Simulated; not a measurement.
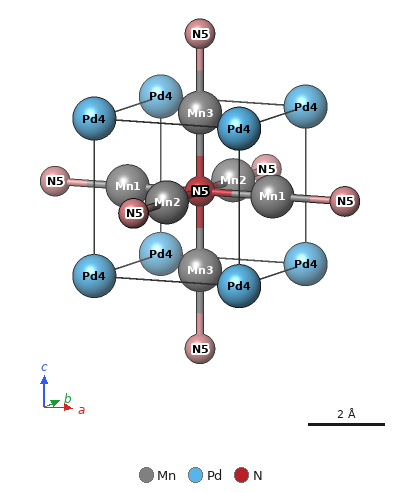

*The structure (ball-and-stick view of the cell of the calculation, seen slightly off an axis; neighbours outside the cell are drawn fainter; atoms are numbered from 1 in the order of the input). An atom can appear more than once, as a periodic image.*

## Single-point calculation of Mn$_{3}$PdN

System: Mn$_{3}$PdN (Pm-3m, 5 atoms in the cell).
Method: DFT PBE, scalar-relativistic, plane waves, PAW, spin-polarised.

The structure derives from an entry of the Crystallography Open Database. It belongs to a series of runs on one base structure; here: volume afm0: 1.18 V/V0. Figures and captions count atoms from 1; the log counts them from 0 in places.

### Input
```yaml
crystal:
  lattice:
    - [4.2046960631, 0.0, 0.0]
    - [0.0, 4.2046960631, 0.0]
    - [0.0, 0.0, 4.2046960631]
  atoms:
    - { symbol: Mn, position: [0.0, 0.5, 0.5], spin: 4.0 }
    - { symbol: Mn, position: [0.5, 0.0, 0.5], spin: 4.0 }
    - { symbol: Mn, position: [0.5, 0.5, 0.0], spin: -4.0 }
    - { symbol: Pd, position: [0.0, 0.0, 0.0] }
    - { symbol: "N", position: [0.5, 0.5, 0.5] }
basis:
  ecutwfc: 420
kpoints:
  mp_grid: { grid: [10, 10, 10] }
hamiltonian:
  xc: pbe
scf:
  occupations: { method: gaussian, width: 0.1 }
  lower_state_search: "off"
output:
  forces: true
  stress: true
  eigenvalues: true
  populations: true
  write_density: true
  write_potential: true
  elf: true
  volumetric_format: npy
magnetization:
  spin_polarized: true
```

Hardware: 1 thread of AMD EPYC (Zen 3), 24 GiB of memory available, shared host.

Launch command:
```bash
dft run input.yaml --threads 1 --pin off --max-ram 2560MiB --backend cpu --events-out ev --progress --plain --runs-dir out
```

### Output
```
Engine: dft, x86_64-unknown-linux-gnu
Pseudopotentials: kind: paw
Pseudopotential: Mn, paw, valence charge 15, recommended cutoff 420 eV (normal), Mn.paw
Pseudopotential: Pd, paw, valence charge 18, recommended cutoff 420 eV (normal), Pd.paw
Pseudopotential: N, paw, valence charge 5, recommended cutoff 420 eV (normal), N.paw
Functional definition: PBE
  parameter kappa = 0.804
  parameter beta = 0.06672455060314922
  exchange = pbe_x(kappa = kappa, mu = beta*pi^2/3)
  correlation = pbe_c(beta = beta)
Crystal: 5 atoms, lattice volume = 74.337 Å³
Basis set: ecut = 420 eV, 1419 PW (Γ), exchange–correlation on 60×60×60 points (8 copies of the dense FFT grid, shifted against one another)
Bands: 48, of which v1, the nominal top of the filled ones, is band 34 counted from 1 (33 counted from 0)
Symmetry: 16 space group operations
Space group: P4/mmm (ITA 123), of the structure as read, at distance tolerance 4.2e-5 Å
Magnetic group: BNS 123.339 (UNI 999), of the structure as read, at distance tolerance 4.2e-5 Å
k-points: 126 of 1000
Non-local potential: Mn, projectors of the file, l = 0: 3, l = 1: 2, l = 2: 3, l = 3: 1
Non-local potential: Pd, projectors of the file, l = 0: 2, l = 1: 2, l = 2: 2, l = 3: 1
Non-local potential: N, projectors of the file, l = 0: 2, l = 1: 2, l = 2: 1
PAW form: soft (Blöchl's): semilocal exchange-correlation on the pseudo side does not see the compensation charge
PAW one-centre angular grid: Mn, 590 points (default); XC on 64 Gauss nodes
PAW one-centre angular grid: Pd, 590 points (default); XC on 64 Gauss nodes
PAW one-centre angular grid: N, 110 points (default); XC on 64 Gauss nodes
Initial density: superposition of atomic densities (chi_scale 0.1, normalization cell, long waves kept (reshape's long-wave potential 0.01 eV rms))
Starting moments: Σ|m| = 12 μB on 3 of 5 sites
Initial wavefunctions: pseudopotential atomic-orbital guess
Functional: x = pbe(κ = 0.804, μ = 0.2195149727645171), c = pbe(β = 0.06672455060314922)
SCF iter   1: F=—  HF=-19074.565889 eV  |F-HF|=—  |Δ(HF+E_count)|=         —  Δρ=3.64e-1 (↑3.11e-1 ↓3.64e-1)  dr2=4.94e2  dr2_m=1.36e1  M=1.349 μB ∫|m|=5.540 μB  β_m=0.30  ethr=3.10e-3  ⟨swp⟩=5.7  Hψ=39342  notcnv=0  defer=126
preconditioner: auto → Kerker (q_TF=auto, 2.688 Å⁻¹)  [metal: Δε(μ)=0.002 eV  Ē_g=7.749 eV  σ=0.100 eV  W_gap=0.01  n_scr=26 (ndim 8)  ℏωp=25.8 eV  f_vac=0.000  D(μ)=4.15/eV (n_scr^D=32)]
spin=Collinear: Kerker preconditioning applied to the charge; magnetization (m = ρ↑ − ρ↓) channel mixes plain (no charge-response kernel on spin).
SCF iter   2: F=—  HF=-19064.327594 eV  |F-HF|=—  |Δ(HF+E_count)|=    1.02e1  Δρ=1.69e-1 (↑1.69e-1 ↓1.47e-1)  dr2=6.26e1  dr2_m=1.96e0  M=3.395 μB ∫|m|=10.287 μB  β_m=0.30  ethr=3.10e-3  ⟨swp⟩=4.0  Hψ=33342  notcnv=0  defer=1296
SCF iter   3: F=—  HF=-19055.800221 eV  |F-HF|=—  |Δ(HF+E_count)|=    8.53e0  Δρ=6.87e-2 (↑6.87e-2 ↓6.68e-2)  dr2=1.44e1  dr2_m=1.19e-1  M=3.808 μB ∫|m|=11.547 μB  β_m=0.30  ethr=3.10e-3  ⟨swp⟩=3.4  Hψ=26183  notcnv=0  defer=1334
SCF iter   4: F=—  HF=-19054.002542 eV  |F-HF|=—  |Δ(HF+E_count)|=    1.80e0  Δρ=2.57e-2 (↑2.57e-2 ↓2.54e-2)  dr2=1.91e0  dr2_m=9.95e-2  M=3.823 μB ∫|m|=11.740 μB  β_m=0.30  ethr=3.10e-3  ⟨swp⟩=3.0  Hψ=24920  notcnv=0  defer=1365
SCF iter   5: F=—  HF=-19053.857492 eV  |F-HF|=—  |Δ(HF+E_count)|=   1.45e-1  Δρ=1.17e-2 (↑1.17e-2 ↓1.13e-2)  dr2=8.38e-2  dr2_m=7.25e-2  M=3.801 μB ∫|m|=11.751 μB  β_m=0.30  ethr=2.80e-3  ⟨swp⟩=2.1  Hψ=16222  notcnv=0  defer=1353
SCF iter   6: F=—  HF=-19053.877927 eV  |F-HF|=—  |Δ(HF+E_count)|=   2.04e-2  Δρ=9.33e-3 (↑7.77e-3 ↓9.33e-3)  dr2=1.69e-2  dr2_m=4.60e-2  M=3.812 μB ∫|m|=11.778 μB  β_m=0.30  ethr=1.23e-4  ⟨swp⟩=2.0  Hψ=13445  notcnv=0  defer=1353
Mixer restart at iter 6: flushing history
spin-set hold released at iteration 6 (the charge has settled, or the pull on large starting moments outlasts its swing): the magnetisation degrees of freedom join the quasi-Newton model from the next iteration; the mixer history was flushed
SCF iter   7: F=—  HF=-19053.888072 eV  |F-HF|=—  |Δ(HF+E_count)|=   1.01e-2  Δρ=6.64e-3 (↑6.64e-3 ↓6.32e-3)  dr2=1.12e-2  dr2_m=2.63e-2  M=3.803 μB ∫|m|=11.797 μB  β_m=0.65  ethr=2.48e-5  ⟨swp⟩=1.6  Hψ=11699  notcnv=0  defer=1353
SCF iter   8: F=—  HF=-19053.910753 eV  |F-HF|=—  |Δ(HF+E_count)|=   2.27e-2  Δρ=6.80e-3 (↑4.69e-3 ↓6.80e-3)  dr2=9.89e-2  dr2_m=1.38e-3  M=3.849 μB ∫|m|=11.854 μB  β_m=0.47  ethr=1.64e-5  ⟨swp⟩=2.1  Hψ=20374  notcnv=0  defer=1353
SCF iter   9: F=—  HF=-19053.901949 eV  |F-HF|=—  |Δ(HF+E_count)|=   8.80e-3  Δρ=6.83e-4 (↑5.08e-4 ↓6.83e-4)  dr2=8.43e-4  dr2_m=6.64e-5  M=3.806 μB ∫|m|=11.864 μB  β_m=0.74  ethr=1.64e-5  ⟨swp⟩=2.0  Hψ=20894  notcnv=0  defer=1362
SCF iter  10: F=—  HF=-19053.902090 eV  |F-HF|=—  |Δ(HF+E_count)|=   1.41e-4  Δρ=3.11e-4 (↑3.05e-4 ↓3.11e-4)  dr2=5.14e-4  dr2_m=6.86e-6  M=3.807 μB ∫|m|=11.870 μB  β_m=0.74  ethr=1.24e-6  ⟨swp⟩=2.1  Hψ=15529  notcnv=0  defer=1356
SCF iter  11: F=—  HF=-19053.902063 eV  |F-HF|=—  |Δ(HF+E_count)|=   2.65e-5  Δρ=2.23e-4 (↑2.23e-4 ↓1.90e-4)  dr2=1.18e-4  dr2_m=9.30e-7  M=3.807 μB ∫|m|=11.871 μB  β_m=0.63  ethr=7.56e-7  ⟨swp⟩=2.0  Hψ=13752  notcnv=0  defer=1356
SCF iter  12: F=—  HF=-19053.902044 eV  |F-HF|=—  |Δ(HF+E_count)|=   1.96e-5  Δρ=9.63e-5 (↑7.84e-5 ↓9.63e-5)  dr2=1.90e-5  dr2_m=1.23e-6  M=3.807 μB ∫|m|=11.872 μB  β_m=0.66  ethr=1.74e-7  ⟨swp⟩=2.1  Hψ=14980  notcnv=0  defer=1356
SCF iter  13: F=—  HF=-19053.902088 eV  |F-HF|=—  |Δ(HF+E_count)|=   4.48e-5  Δρ=5.26e-5 (↑3.29e-5 ↓5.26e-5)  dr2=9.30e-6  dr2_m=2.05e-7  M=3.808 μB ∫|m|=11.872 μB  β_m=0.78  ethr=2.79e-8  ⟨swp⟩=2.0  Hψ=15602  notcnv=0  defer=1356
SCF iter  14: F=—  HF=-19053.902087 eV  |F-HF|=—  |Δ(HF+E_count)|=   1.08e-6  Δρ=1.07e-5 (↑1.04e-5 ↓1.07e-5)  dr2=2.44e-7  dr2_m=7.80e-9  M=3.808 μB ∫|m|=11.872 μB  β_m=0.74  ethr=1.37e-8  ⟨swp⟩=1.9  Hψ=13112  notcnv=0  defer=1356
SCF iter  15: F=—  HF=-19053.902087 eV  |F-HF|=—  |Δ(HF+E_count)|=   7.48e-9  Δρ=6.23e-6 (↑6.23e-6 ↓5.47e-6)  dr2=1.03e-7  dr2_m=2.98e-9  M=3.808 μB ∫|m|=11.872 μB  β_m=0.87  ethr=1.47e-10  ⟨swp⟩=13.0  Hψ=73594  notcnv=0
SCF iter  16: F=-19053.902087 eV  HF=-19053.902087 eV  |F-HF|=7.05e-9  |Δ(HF+E_count)|=   6.03e-9  Δρ=2.14e-6 (↑2.14e-6 ↓1.80e-6)  dr2=9.43e-9  dr2_m=2.49e-10  M=3.808 μB ∫|m|=11.872 μB  ethr=1.47e-10  ⟨swp⟩=6.8  Hψ=60968  notcnv=0
SCF 1 converged in 16 iterations: F = -19053.902087 eV  dr2 = 9.43e-9
  greatest PAW one-centre occupation: 1.002 electrons in one spin orbital (limit 2), on the Mn atom at site 0 (counted from 0), in its partial waves of l = 1
```

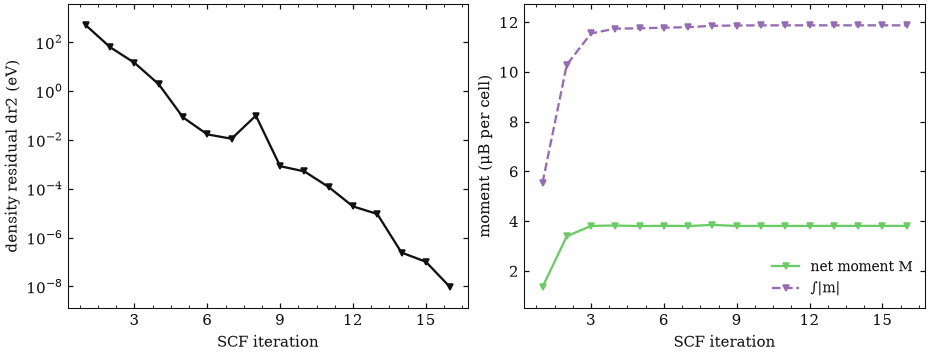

*Convergence of the self-consistent field: density residual dr2 and magnetic moment against the SCF iteration.*

The residual comes down, with one marked jump up, by a factor of about 9, at step 8. The net moment goes from 1.3 to 3.8 μB per cell.

```
SCF converged after 16 iterations
Magnetization: 3.8078 μB (35.9039 up, 32.0961 down)
Absolute magnetization: 11.8748 μB (∫|ρ↑−ρ↓|, with the PAW one-centre terms)
Spin contamination: 3.9343 ħ² per cell (⟨S²⟩ above its minimum at these occupations)
Per-site moments (μB) at R_I (Å): [(3.327066466200059, 0.8672185630143752), (3.3270664662000593, 0.8672185630143752), (-3.3324139480161343, 0.8672185630143752), (0.08656300261665033, 1.2264322533566359), (-0.018610763089272845, 0.8672185630143752)]
Free energy (F): -19053.902087 eV
Harris-Foulkes:  -19053.902087 eV  (|F-HF|=7.05e-9)
Internal energy: -19053.887345 eV  (E = F + TS)
E sigma→0 (E₀):  -19053.894716 eV
Entropy (-TS):   -0.014742 eV (-2.948 meV/atom)
Fermi energy:    13.394879 eV
--- Per-component energies (eV) ---
  E_band       = -1030.140157
  E_kinetic    = 1535.703126
  E_local      = -8375.908713  (includes V_loc(G=0)·N_el)
  E_nonlocal   = 1004.851467
  E_hartree    = 3388.712254
  E_xc         = -560.659177
  E_vxc        = -712.124147  (∫ρ·V_xc dr)
  E_paw        = -7788.024818  (= ΣΔE_a)
  E_vpaw       = -1260.081482  (= ΣTr[D̂ρ^β])
  E_aug_tail   = 0.000260  (compensation charges beyond the density's cutoff)
  E_ewald      = -8258.561742
  E_smearing   = -0.014742  (= −TS)
  E_closure    = 0.000000  (closes the sum)
  Σ components = -19053.902087   (vs F -19053.902087, Δ=0.00e0)
--- Forces (eV/Å), atoms counted from 1 ---
  atom   1  Mn     0.00000000     0.00000000     0.00000000
  atom   2  Mn    -0.00000000    -0.00000000     0.00000000
  atom   3  Mn     0.00000000     0.00000000     0.00000000
  atom   4  Pd    -0.00000000     0.00000000     0.00000000
  atom   5  N      0.00000000     0.00000000     0.00000000
  max |Σ_I F_I| component: 1.74e-28 eV/Å
--- Stress (GPa, compression-positive) ---
      -16.375686       0.000000       0.000000
        0.000000     -16.375686       0.000000
        0.000000       0.000000     -19.452307
  P = ⅓ Tr σ = -17.4012 GPa (-174.012 kbar)
--- Band table (eV; the first three rows and the last of 252) ---
  k-point 0 ↑: bands = ["-70.7802", "-67.9519", "-67.9424", "-64.1207", "-36.7177", "-36.7177", "-36.7171", "-36.6943", "-36.6399", "-36.6399", "-36.5341", "-36.4755", "-36.4755", "-32.9732", "-32.9067", "-32.9067", "-2.1980", "7.6229", "9.1292", "9.3068", "9.3697", "9.3697", "9.4595", "9.5098", "9.6096", "9.6096", "10.9085", "10.9085", "11.1065", "11.4871", "11.7025", "11.8783", "12.0033", "12.4074", "12.4074", "12.8463", "14.4353", "14.7309", "14.7309", "14.8939", "15.5696", "17.1530", "17.3933", "17.3933", "19.4092", "19.6019", "22.5991", "23.1982"]
  k-point 1 ↑: bands = ["-70.7802", "-67.9519", "-67.9424", "-64.1207", "-36.7173", "-36.7173", "-36.7161", "-36.6943", "-36.6398", "-36.6398", "-36.5352", "-36.4759", "-36.4759", "-32.9734", "-32.9067", "-32.9067", "-2.1712", "7.6517", "8.9824", "9.2841", "9.2841", "9.3843", "9.5144", "9.5326", "9.7035", "9.7035", "10.9152", "10.9152", "11.0788", "11.4897", "11.6610", "11.8784", "11.9602", "12.3187", "12.3187", "12.8123", "14.4271", "14.7773", "14.7773", "14.8922", "15.5574", "16.7868", "17.5206", "17.5206", "19.3772", "20.1739", "22.3849", "23.0411"]
  k-point 2 ↑: bands = ["-70.7802", "-67.9519", "-67.9424", "-64.1208", "-36.7162", "-36.7162", "-36.7132", "-36.6945", "-36.6397", "-36.6397", "-36.5384", "-36.4771", "-36.4771", "-32.9740", "-32.9067", "-32.9067", "-2.0995", "7.6513", "8.7991", "9.1489", "9.1489", "9.5289", "9.5963", "9.6714", "9.8684", "9.8684", "10.9354", "10.9354", "11.0021", "11.4950", "11.5413", "11.8348", "11.8785", "12.0851", "12.0851", "12.6703", "14.4051", "14.8880", "14.9041", "14.9041", "15.1175", "16.6945", "17.8550", "17.8550", "19.2853", "21.1981", "21.9345", "22.6326"]
  k-point 125 ↓: bands = ["-70.6770", "-68.1423", "-63.9373", "-63.9373", "-36.9544", "-36.9544", "-36.7178", "-36.4185", "-36.4185", "-36.3560", "-32.8946", "-32.8069", "-32.7253", "-32.7253", "-32.7187", "-32.6483", "-1.2310", "6.9603", "7.0836", "7.0836", "9.7787", "9.8773", "10.6113", "10.6113", "10.7242", "11.2556", "11.2585", "11.5407", "11.5407", "12.9906", "12.9906", "13.0955", "13.1201", "13.2560", "14.3056", "14.3056", "15.0983", "15.1179", "15.2115", "15.2115", "16.1439", "16.5542", "16.5542", "18.0359", "20.4700", "20.9434", "21.5616", "21.5616"]
--- Löwdin populations: 5 sites ---
  site symbol       q [e]    m [muB]
     0     Mn     14.4856     3.8222
     1     Mn     14.4856     3.8222
     2     Mn     14.4492    -3.8374
     3     Pd     17.4508     0.1094
     4      N      6.0679    -0.0104
  spilling = 0.015601 (of n_electrons = 68.000000)
```

### File populations.tsv
```
# site	symbol	l	j	q_up	q_dn
# orbitals = lowdin
# n_electrons = 68.000000
# spilling = 0.015601
0	Mn	0_3S	-	0.999584	0.999683
0	Mn	0_4S	-	0.448093	0.429212
0	Mn	1_3P	-	2.998910	2.998843
0	Mn	2_3D	-	4.707351	0.903955
1	Mn	0_3S	-	0.999584	0.999683
1	Mn	0_4S	-	0.448093	0.429212
1	Mn	1_3P	-	2.998910	2.998843
1	Mn	2_3D	-	4.707351	0.903955
2	Mn	0_3S	-	0.999679	0.999557
2	Mn	0_4S	-	0.429112	0.450826
2	Mn	1_3P	-	2.999009	2.998759
2	Mn	2_3D	-	0.878058	4.694152
3	Pd	0_4S	-	0.998445	0.998351
3	Pd	1_4P	-	2.998394	2.998221
3	Pd	2_4D	-	4.783241	4.674129
4	N	0_2S	-	0.848892	0.847060
4	N	1_2P	-	2.179871	2.192113
```

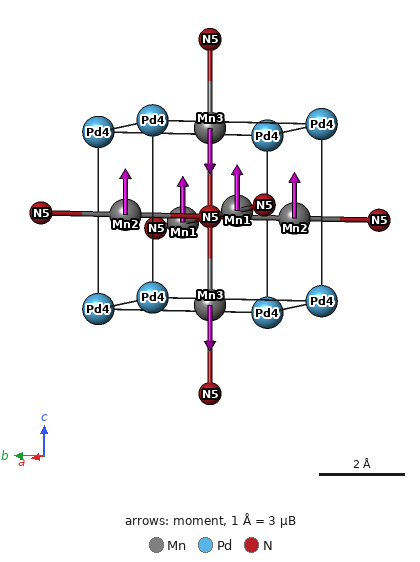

*Magnetic moments of the sites as pink arrows (ball-and-stick view of the cell of the calculation, seen at an oblique angle; bonded neighbours outside the cell are drawn too; atoms are numbered from 1 in the order of the input); small moments hardly show. The run is collinear, so the axis drawn is arbitrary.*

Site moments: Mn3 (−3.33 μB); Mn1, Mn2 (3.33 μB); Pd4 (0.09 μB). They are counted near the atoms and needn't add up to the moment of the cell.

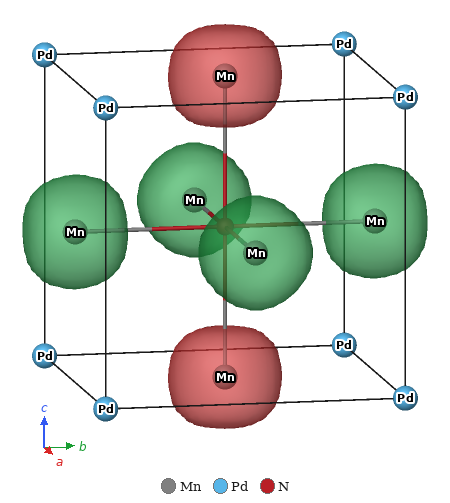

*Isosurfaces of the spin density at +0.4 (green) and −0.4 e/Å³ (red), seen slightly off an axis. Sticks mark near contacts. The outline is the cell set on symmetry axes of the magnetic structure.*

The spin density sits on Mn: +3.3 μB (×2) and −3.3 μB in one cell of 5 atoms: ferrimagnetic. The cell of the calculation (5 atoms) carries 3.8 μB net. In a PAW calculation such maps are meaningful between the atoms, not at the nuclei.

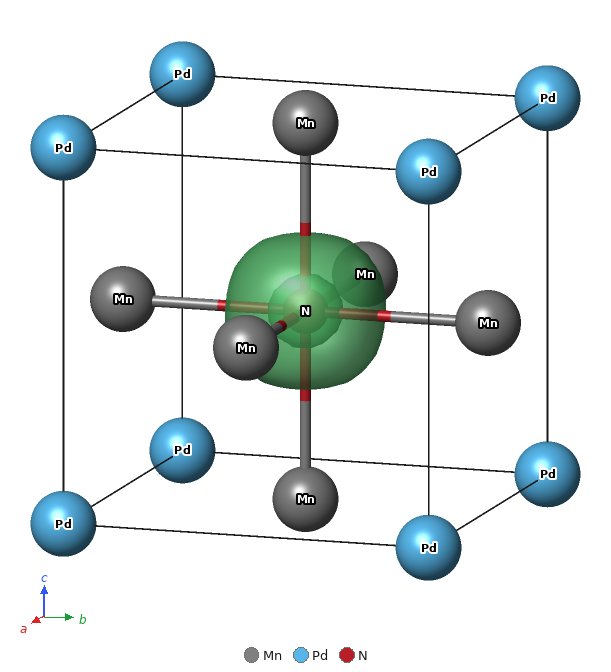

*Isosurface of the electron localisation function at 0.65 (green), seen slightly off an axis. Core shells and regions of very low density are left out. Sticks mark near contacts. The outline is the cell set on symmetry axes of the magnetic structure.*

Along the contacts the grid gives the following. Mn–N (2.10 Å): the ELF is about 0.25 at the midpoint (no shared pair; the contact is polar). Mn–Pd (2.97 Å): the ELF is about 0.25 at the midpoint (no shared electron pair).

### Results in brief

```csv
quantity,value
outcome,converged
space group (tolerance 0.01 Å),Pm-3m (221)
electrons treated,68
free energy,−19053.9021 eV
Fermi energy,13.395 eV
gap on the k-point mesh,none (metallic)
net moment of the cell,3.81 μB
integrated absolute moment,11.87 μB
pressure,−17.40 GPa
largest force (length of the vector),under 0.001 eV/Å
wall time,62 s
peak memory,0.82 GiB
```

The cell is under a tension of 17.4 GPa at this level, so it is not at its equilibrium volume.
